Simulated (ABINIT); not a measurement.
## CsI (Pm-3m): G0W0 in ABINIT against the wavefunction cutoff in GW

How does the gap of CsI (Pm-3m) converge in the wavefunction cutoff in GW?

Calculated with ABINIT 10.8.3; PBE and many-body steps on it, plane waves.

### Step 1. Set-up

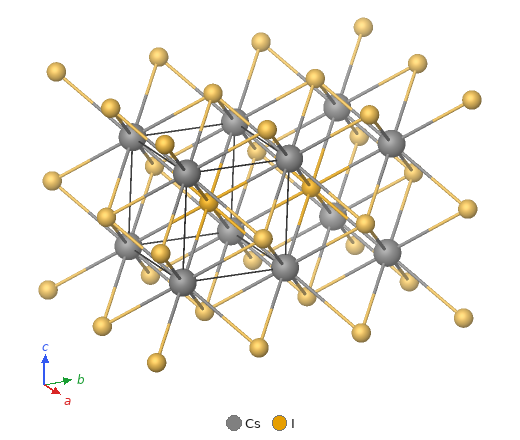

The cell as given, slightly off an axis (caesium grey, iodine orange). 1×2×1 cells are drawn. Some periodic images of atoms are drawn too.

Coordinates:

```cif
data_structure
_symmetry_space_group_name_H-M 'P 1'
_symmetry_Int_Tables_number 1
_cell_length_a 4.5667
_cell_length_b 4.5667
_cell_length_c 4.5667
_cell_angle_alpha 90.000
_cell_angle_beta 90.000
_cell_angle_gamma 90.000
_cell_volume 95.24
loop_
_atom_site_label
_atom_site_type_symbol
_atom_site_fract_x
_atom_site_fract_y
_atom_site_fract_z
_atom_site_occupancy
Cs1 Cs 0.00000 0.00000 0.00000 1
I2 I 0.50000 0.50000 0.50000 1
```

The cell and positions come from the Crystallography Open Database and are kept as given unless a step says otherwise. Spin-orbit coupling is left out unless a step names it.

### Step 2. Screening, 4×4×4 mesh, 118 bands, screening to 130.6 eV

This step: ABINIT 10.8.3; RPA screening on PBE, plane waves, norm-conserving pseudopotentials.

The RPA dielectric matrix is built and inverted for each q.

File run.abi:

```
acell 3*1.0 Angstrom
rprim 
  4.566700000000 0.000000000000 0.000000000000
  0.000000000000 4.566700000000 0.000000000000
  0.000000000000 0.000000000000 4.566700000000
ntypat 2
znucl 55 53
natom 2
typat 1 2
xred 
  0.000000000000 0.000000000000 0.000000000000
  0.500000000000 0.500000000000 0.500000000000
pp_dirpath "pseudos"
pseudos "Cs.upf, I.upf"
ecut 31
ngkpt 4 4 4
nshiftk 1
shiftk 0 0 0
kptopt 1
chksymbreak 0
istwfk *1
occopt 1
irdwfk 1
optdriver 3
nband 118
ecuteps 4.8
inclvkb 2
awtr 1
symchi 1
ecutwfn 9.3
indata_prefix "in"
outdata_prefix "out"
tmpdata_prefix "tmp"
```

On the command line:

```sh
OMP_NUM_THREADS=1 mpirun -n 4 abinit run.abi > log
```

Log:

```text
.Version 10.8.3 of ABINIT. v10.8.2 released Aug 2026.

 Symmetries : space group Pm -3 m (#221); Bravais cP (primitive cubic)
[... echo of the input left out ...]
== DATASET  1 ==================================================================
-   mpi_nproc: 4, omp_nthreads: 1 (-1 if OMP is not activated)

--- !DatasetInfo
iteration_state: {dtset: 1, }
dimensions: {natom: 2, nkpt: 10, mband: 118, nsppol: 1, nspinor: 1, nspden: 1, mpw: 912, }
cutoff_energies: {ecut:   9.3, pawecutdg:  -1.0, }
electrons: {nelect:   1.60000000E+01, charge:   0.00000000E+00, occopt:   1.00000000E+00, tsmear:   1.00000000E-02, }

 SCREENING: Calculation of the susceptibility and dielectric matrices

 Based on a program developped by R.W. Godby, V. Olevano, G. Onida, and L. Reining.
 Incorporated in ABINIT by V. Olevano, G.-M. Rignanese, and M. Torrent.
.Using double precision arithmetic ; gwpc =  8

[... cell and pseudopotentials left out ...]
--------------------------------------------------------------------------------

 ==== K-mesh for the wavefunctions ====
 Number of points in the irreducible wedge :    10
[... list of points left out ...]
 Together with 48 symmetry operations and time-reversal symmetry
 yields    64 points in the full Brillouin Zone.

 ==== Q-mesh for the screening function ====
 Number of points in the irreducible wedge :    10
[... list of points left out ...]
 Together with 48 symmetry operations and time-reversal symmetry
 yields    64 points in the full Brillouin Zone.

 setmesh: FFT mesh size selected  =    24x   24x   24
          total number of points  =        13824

 vcoul_init : cutoff-mode = AUXILIARY_FUNCTION
 q-points for optical limit:   1
     1)      0.000010    0.000020    0.000030

- screening: taking advantage of time-reversal symmetry
- Maximum band index for partially occupied states nbvw = 8
- Remaining bands to be divided among processors   nbcw = 110
- Number of bands treated by each node ~27

 Number of electrons calculated from density =   15.9957; Expected =   16.0000
 average of density, n =  0.024888
 r_s =    2.1247
 omega_plasma =   15.2179 [eV]

 calculating chi0 at frequencies [eV] :
  1    0.000000E+00    0.000000E+00
  2    0.000000E+00    1.521790E+01

--------------------------------------------------------------------------------
  q-point number  1        q = ( 0.000000, 0.000000, 0.000000) [r.l.u.]
--------------------------------------------------------------------------------
[... chi0 elements left out ...]
 For q-point:  0.000010 0.000020 0.000030
  dielectric constant =   3.1276
  dielectric constant without local fields =   3.8087

  Average fulfillment of the sum rule on Im[epsilon] for q-point    1 :     89.59  [%]
[... wings left out ...]
  q-point number  2        q = ( 0.250000, 0.000000, 0.000000) [r.l.u.]
--------------------------------------------------------------------------------
[... chi0 elements left out ...]
  Average fulfillment of the sum rule on Im[epsilon] for q-point    2 :    102.47  [%]

 [... 8 further q-points ...]
```

Run time: 28 s. Hardware: 4 MPI ranks of Intel Xeon Platinum 8488C (Sapphire Rapids), shared host; peak memory 0.65 GiB; 1.8 min of CPU time.

Numbers from this step:

```yaml
eps_infinity_with_local_fields_on_this_mesh_along_the_program_s_q_direction: 3.128
the_same_without_local_fields: 3.809
plasma_frequency: 15.22 eV
plane_waves_in_the_screening_matrix: 341
```

Local fields lower ε∞ by 18 %.

### Step 3. 9.3 Ha

This step: G0W0 on PBE, plane waves, norm-conserving pseudopotentials.

Changes to run.abi since step 2:

```diff
@@ -23,8 +23,17 @@
 irdwfk 1
-optdriver 3
+optdriver 4
 nband 118
+gwcalctyp 0
+ecutsigx 9.3
+symsigma 1
+nkptgw 2
+kptgw 
+  0.5000000000 0.5000000000 0.0000000000
+  0.0000000000 0.0000000000 0.0000000000
+bdgw 
+  6 10
+  6 11
 ecuteps 4.8
-inclvkb 2
-awtr 1
-symchi 1
+irdscr 1
+ppmodel 1
 ecutwfn 9.3
```

Log:

```text
.Version 10.8.3 of ABINIT. v10.8.2 released Aug 2026.

 Symmetries : space group Pm -3 m (#221); Bravais cP (primitive cubic)
[... echo of the input left out ...]
== DATASET  1 ==================================================================
-   mpi_nproc: 4, omp_nthreads: 1 (-1 if OMP is not activated)

--- !DatasetInfo
iteration_state: {dtset: 1, }
dimensions: {natom: 2, nkpt: 10, mband: 118, nsppol: 1, nspinor: 1, nspden: 1, mpw: 912, }
cutoff_energies: {ecut:   9.3, pawecutdg:  -1.0, }
electrons: {nelect:   1.60000000E+01, charge:   0.00000000E+00, occopt:   1.00000000E+00, tsmear:   1.00000000E-02, }

 SIGMA: Calculation of the GW corrections

 Based on a program developped by R.W. Godby, V. Olevano, G. Onida, and L. Reining.
 Incorporated in ABINIT by V. Olevano, G.-M. Rignanese, and M. Torrent.
.Using double precision arithmetic ; gwpc =  8

[... cell and pseudopotentials left out ...]
--------------------------------------------------------------------------------

 ==== K-mesh for the wavefunctions ====
 Number of points in the irreducible wedge :    10
[... list of points left out ...]
 Together with 48 symmetry operations and time-reversal symmetry
 yields    64 points in the full Brillouin Zone.

 ==== Q-mesh for screening function ====
 Number of points in the irreducible wedge :    10
[... list of points left out ...]
 Together with 48 symmetry operations and time-reversal symmetry
 yields    64 points in the full Brillouin Zone.

 vcoul_init : cutoff-mode = AUXILIARY_FUNCTION
 q-points for optical limit:   1
     1)      0.000010    0.000020    0.000030
 setmesh: FFT mesh size selected  =    24x   24x   24
          total number of points  =        13824

 Number of electrons calculated from density =   15.9957; Expected =   16.0000
 average of density, n =  0.024888
 r_s =    2.1247
 omega_plasma =   15.2179 [eV]

 === KS Band Gaps ===
  >>>> For spin  1
   Minimum direct gap =   3.9685 [eV], located at k-point      :   0.0000  0.0000  0.0000
   Fundamental gap    =   3.8826 [eV], Top of valence bands at :   0.5000  0.5000  0.0000
                                       Bottom of conduction at :   0.0000  0.0000  0.0000
 SIGMA fundamental parameters:
 PLASMON POLE MODEL  1
 number of plane-waves for SigmaX                  895
 number of plane-waves for SigmaC and W            341
 number of plane-waves for wavefunctions           895
 number of bands                                   118
 number of independent spin polarizations            1
 number of spinorial components                      1
 number of k-points in IBZ                          10
 number of q-points in IBZ                          10
 number of symmetry operations                      48
 number of k-points in BZ                           64
 number of q-points in BZ                           64
 number of frequencies for dSigma/dE                 9
 frequency step for dSigma/dE [eV]                0.25
 number of omega for Sigma on real axis              0
 max omega for Sigma on real axis  [eV]           0.00
 zcut for avoiding poles [eV]                     0.10

 EPSILON^-1 parameters (SCR file):
 dimension of the eps^-1 matrix on file            341
 dimension of the eps^-1 matrix used               341
 number of plane-waves for wavefunctions           895
 number of bands                                   118
 number of q-points in IBZ                          10
 number of frequencies                               2
 number of real frequencies                          1
 number of imag frequencies                          1

 matrix elements of self-energy operator (all in [eV])

 Perturbative Calculation

--- !SelfEnergy_ee
iteration_state: {dtset: 1, }
kpoint     : [   0.500,    0.500,    0.000, ]
spin       : 1
KS_gap     :    4.255
QP_gap     :    5.990
Delta_QP_KS:    1.735
data: !SigmaeeData |
     Band     E0 <VxcDFT>   SigX SigC(E0)      Z dSigC/dE  Sig(E)    E-E0       E
        6   0.521 -10.688 -14.009   1.664   0.798  -0.253 -12.010  -1.322  -0.802
        7   0.521 -10.688 -14.009   1.664   0.798  -0.253 -12.010  -1.322  -0.802
        8   1.377 -11.175 -14.172   1.511   0.802  -0.247 -12.367  -1.192   0.184
        9   5.632  -6.868  -3.181  -3.043   0.842  -0.188  -6.325   0.543   6.175
       10   6.310  -7.488  -3.619  -3.059   0.839  -0.191  -6.808   0.680   6.990

--- !SelfEnergy_ee
iteration_state: {dtset: 1, }
kpoint     : [   0.000,    0.000,    0.000, ]
spin       : 1
KS_gap     :    3.968
QP_gap     :    5.690
Delta_QP_KS:    1.721
data: !SigmaeeData |
     Band     E0 <VxcDFT>   SigX SigC(E0)      Z dSigC/dE  Sig(E)    E-E0       E
        6   1.291 -11.160 -14.180   1.518   0.802  -0.247 -12.365  -1.205   0.086
        7   1.291 -11.160 -14.180   1.518   0.802  -0.247 -12.365  -1.205   0.086
        8   1.291 -11.160 -14.180   1.518   0.802  -0.247 -12.365  -1.205   0.086
        9   5.259  -6.857  -3.161  -3.086   0.845  -0.183  -6.341   0.516   5.775
       10   5.570  -6.924  -3.253  -2.998   0.841  -0.190  -6.358   0.566   6.136
       11   5.570  -6.924  -3.253  -2.998   0.841  -0.190  -6.358   0.566   6.136

== END DATASET(S) ==============================================================
================================================================================

 -outvars: echo values of variables after computation  --------
           etotal      0.0000000000E+00
            nband         118
             nkpt          10
          spgroup         221
 [... the other variables as echoed above ...]

 Calculation completed.
```

Elapsed: 22 s, on 4 MPI ranks; peak memory 0.87 GiB.

This step gave:

```
G0W0 gap on the points computed              : 5.591 eV
starting gap on the mesh                     : 3.883 eV
k of the valence top                         : 0.5, 0.5, 0
k of the conduction bottom                   : 0, 0, 0
Z at the valence top                         : 0.802
Z at the conduction bottom                   : 0.845
least direct G0W0 gap on the computed points : 5.689 eV
```

### Step 4. Screening, 4×4×4 mesh, 118 bands, screening to 130.6 eV

This step: RPA screening on PBE, plane waves, norm-conserving pseudopotentials.

Changes to run.abi since step 3:

```diff
@@ -23,18 +23,9 @@
 irdwfk 1
-optdriver 4
+optdriver 3
 nband 118
-gwcalctyp 0
-ecutsigx 9.3
-symsigma 1
-nkptgw 2
-kptgw 
-  0.5000000000 0.5000000000 0.0000000000
-  0.0000000000 0.0000000000 0.0000000000
-bdgw 
-  6 10
-  6 11
 ecuteps 4.8
-irdscr 1
-ppmodel 1
-ecutwfn 9.3
+inclvkb 2
+awtr 1
+symchi 1
+ecutwfn 15.5
 indata_prefix "in"
```

Log:

```text
.Version 10.8.3 of ABINIT. v10.8.2 released Aug 2026.

 Symmetries : space group Pm -3 m (#221); Bravais cP (primitive cubic)
[... echo of the input left out ...]
== DATASET  1 ==================================================================
-   mpi_nproc: 4, omp_nthreads: 1 (-1 if OMP is not activated)

--- !DatasetInfo
iteration_state: {dtset: 1, }
dimensions: {natom: 2, nkpt: 10, mband: 118, nsppol: 1, nspinor: 1, nspden: 1, mpw: 1888, }
cutoff_energies: {ecut:  15.5, pawecutdg:  -1.0, }
electrons: {nelect:   1.60000000E+01, charge:   0.00000000E+00, occopt:   1.00000000E+00, tsmear:   1.00000000E-02, }

 SCREENING: Calculation of the susceptibility and dielectric matrices

 Based on a program developped by R.W. Godby, V. Olevano, G. Onida, and L. Reining.
 Incorporated in ABINIT by V. Olevano, G.-M. Rignanese, and M. Torrent.
.Using double precision arithmetic ; gwpc =  8

[... cell and pseudopotentials left out ...]
--------------------------------------------------------------------------------

 ==== K-mesh for the wavefunctions ====
 Number of points in the irreducible wedge :    10
[... list of points left out ...]
 Together with 48 symmetry operations and time-reversal symmetry
 yields    64 points in the full Brillouin Zone.

 ==== Q-mesh for the screening function ====
 Number of points in the irreducible wedge :    10
[... list of points left out ...]
 Together with 48 symmetry operations and time-reversal symmetry
 yields    64 points in the full Brillouin Zone.

 setmesh: FFT mesh size selected  =    24x   24x   24
          total number of points  =        13824

 vcoul_init : cutoff-mode = AUXILIARY_FUNCTION
 q-points for optical limit:   1
     1)      0.000010    0.000020    0.000030

- screening: taking advantage of time-reversal symmetry
- Maximum band index for partially occupied states nbvw = 8
- Remaining bands to be divided among processors   nbcw = 110
- Number of bands treated by each node ~27

 Number of electrons calculated from density =   15.9999; Expected =   16.0000
 average of density, n =  0.024895
 r_s =    2.1245
 omega_plasma =   15.2199 [eV]

 calculating chi0 at frequencies [eV] :
  1    0.000000E+00    0.000000E+00
  2    0.000000E+00    1.521990E+01

--------------------------------------------------------------------------------
  q-point number  1        q = ( 0.000000, 0.000000, 0.000000) [r.l.u.]
--------------------------------------------------------------------------------
[... chi0 elements left out ...]
 For q-point:  0.000010 0.000020 0.000030
  dielectric constant =   3.1232
  dielectric constant without local fields =   3.8025

  Average fulfillment of the sum rule on Im[epsilon] for q-point    1 :     89.67  [%]
[... wings left out ...]
  q-point number  2        q = ( 0.250000, 0.000000, 0.000000) [r.l.u.]
--------------------------------------------------------------------------------
[... chi0 elements left out ...]
  Average fulfillment of the sum rule on Im[epsilon] for q-point    2 :    102.52  [%]

 [... 8 further q-points ...]
```

Wall time 27 s (4 MPI ranks); peak memory 0.7 GiB; 1.8 min of CPU time.

Numbers from this step:

```
ε∞ with local fields, on this mesh, along the program's q direction : 3.123
the same without local fields                                       : 3.803
plasma frequency                                                    : 15.22 eV
plane waves in the screening matrix                                 : 341
```

### Step 5. 15.5 Ha

The self-energy is evaluated for the states that the input lists, and the levels follow from it, in one-shot runs by the linearised quasiparticle equation.

This step: G0W0 on PBE, plane waves, norm-conserving pseudopotentials.

Changes to run.abi since step 4:

```diff
@@ -23,8 +23,17 @@
 irdwfk 1
-optdriver 3
+optdriver 4
 nband 118
+gwcalctyp 0
+ecutsigx 15.5
+symsigma 1
+nkptgw 2
+kptgw 
+  0.5000000000 0.5000000000 0.0000000000
+  0.0000000000 0.0000000000 0.0000000000
+bdgw 
+  6 10
+  6 11
 ecuteps 4.8
-inclvkb 2
-awtr 1
-symchi 1
+irdscr 1
+ppmodel 1
 ecutwfn 15.5
```

Log:

```text
.Version 10.8.3 of ABINIT. v10.8.2 released Aug 2026.

 Symmetries : space group Pm -3 m (#221); Bravais cP (primitive cubic)
[... echo of the input left out ...]
== DATASET  1 ==================================================================
-   mpi_nproc: 4, omp_nthreads: 1 (-1 if OMP is not activated)

--- !DatasetInfo
iteration_state: {dtset: 1, }
dimensions: {natom: 2, nkpt: 10, mband: 118, nsppol: 1, nspinor: 1, nspden: 1, mpw: 1888, }
cutoff_energies: {ecut:  15.5, pawecutdg:  -1.0, }
electrons: {nelect:   1.60000000E+01, charge:   0.00000000E+00, occopt:   1.00000000E+00, tsmear:   1.00000000E-02, }

 SIGMA: Calculation of the GW corrections

 Based on a program developped by R.W. Godby, V. Olevano, G. Onida, and L. Reining.
 Incorporated in ABINIT by V. Olevano, G.-M. Rignanese, and M. Torrent.
.Using double precision arithmetic ; gwpc =  8

[... cell and pseudopotentials left out ...]
--------------------------------------------------------------------------------

 ==== K-mesh for the wavefunctions ====
 Number of points in the irreducible wedge :    10
[... list of points left out ...]
 Together with 48 symmetry operations and time-reversal symmetry
 yields    64 points in the full Brillouin Zone.

 ==== Q-mesh for screening function ====
 Number of points in the irreducible wedge :    10
[... list of points left out ...]
 Together with 48 symmetry operations and time-reversal symmetry
 yields    64 points in the full Brillouin Zone.

 vcoul_init : cutoff-mode = AUXILIARY_FUNCTION
 q-points for optical limit:   1
     1)      0.000010    0.000020    0.000030
 setmesh: FFT mesh size selected  =    32x   32x   32
          total number of points  =        32768

 Number of electrons calculated from density =   15.9999; Expected =   16.0000
[...]
number of omega for Sigma on real axis              0
 max omega for Sigma on real axis  [eV]           0.00
 zcut for avoiding poles [eV]                     0.10

 EPSILON^-1 parameters (SCR file):
 dimension of the eps^-1 matrix on file            341
 dimension of the eps^-1 matrix used               341
 number of plane-waves for wavefunctions          1863
 number of bands                                   118
 number of q-points in IBZ                          10
 number of frequencies                               2
 number of real frequencies                          1
 number of imag frequencies                          1

 matrix elements of self-energy operator (all in [eV])

 Perturbative Calculation

--- !SelfEnergy_ee
iteration_state: {dtset: 1, }
kpoint     : [   0.500,    0.500,    0.000, ]
spin       : 1
KS_gap     :    4.255
QP_gap     :    5.995
Delta_QP_KS:    1.740
data: !SigmaeeData |
     Band     E0 <VxcDFT>   SigX SigC(E0)      Z dSigC/dE  Sig(E)    E-E0       E
        6   0.521 -10.693 -14.015   1.665   0.798  -0.254 -12.015  -1.322  -0.801
        7   0.521 -10.693 -14.015   1.665   0.798  -0.254 -12.015  -1.322  -0.801
        8   1.377 -11.175 -14.174   1.511   0.802  -0.247 -12.369  -1.194   0.183
[...]
--- !SelfEnergy_ee
iteration_state: {dtset: 1, }
kpoint     : [   0.000,    0.000,    0.000, ]
spin       : 1
KS_gap     :    3.968
QP_gap     :    5.694
Delta_QP_KS:    1.725
data: !SigmaeeData |
     Band     E0 <VxcDFT>   SigX SigC(E0)      Z dSigC/dE  Sig(E)    E-E0       E
[...]
10   5.570  -6.929  -3.251  -2.998   0.841  -0.190  -6.358   0.571   6.141
       11   5.570  -6.929  -3.251  -2.998   0.841  -0.190  -6.358   0.571   6.141

== END DATASET(S) ==============================================================
================================================================================

 -outvars: echo values of variables after computation  --------
           etotal      0.0000000000E+00
            nband         118
             nkpt          10
          spgroup         221
 [... the other variables as echoed above ...]

 Calculation completed.
```

Elapsed: 22 s, on 4 MPI ranks; peak memory 0.9 GiB; 89 s of CPU time.

Numbers from this step:

| Quantity | Value |
| --- | --- |
| G0W0 gap on the points computed | 5.596 eV |
| starting gap on the mesh | 3.883 eV |
| k of the valence top | 0.5, 0.5, 0 |
| k of the conduction bottom | 0, 0, 0 |
| Z at the valence top | 0.802 |
| Z at the conduction bottom | 0.845 |
| least direct G0W0 gap on the computed points | 5.694 eV |

The gap on the mesh goes from 3.88 eV to 5.60 eV, a correction of +1.71 eV.

(Continued in part 2 of 2.)

[Paths, hosts, dates, memory and timing lines, banners, echoed tables and standing remarks are left out of the program output.]

[Logs are printed without paths, hosts, clocks, repeated set-up lines and the standing remarks that a program may print on its own settings, such as how far it seeks lower states.]

[Runs of the session that timed out or met a known fault of the program may be left out.]

[Hosts, paths, dates, database ids (printed as entryN), source tags and the programs' standing remarks are cut or masked in the printed files.]

[G0W0 gaps are taken among the corrected bands and points alone; a level outside them can change the order at an edge.]

[Where the unnamed code stands beside ABINIT at settings called matched, ABINIT's density can come from a denser mesh and the files from another edition; pairs whose starting gaps differed by over 0.03 eV were left out, so agreement reads better than it is.]
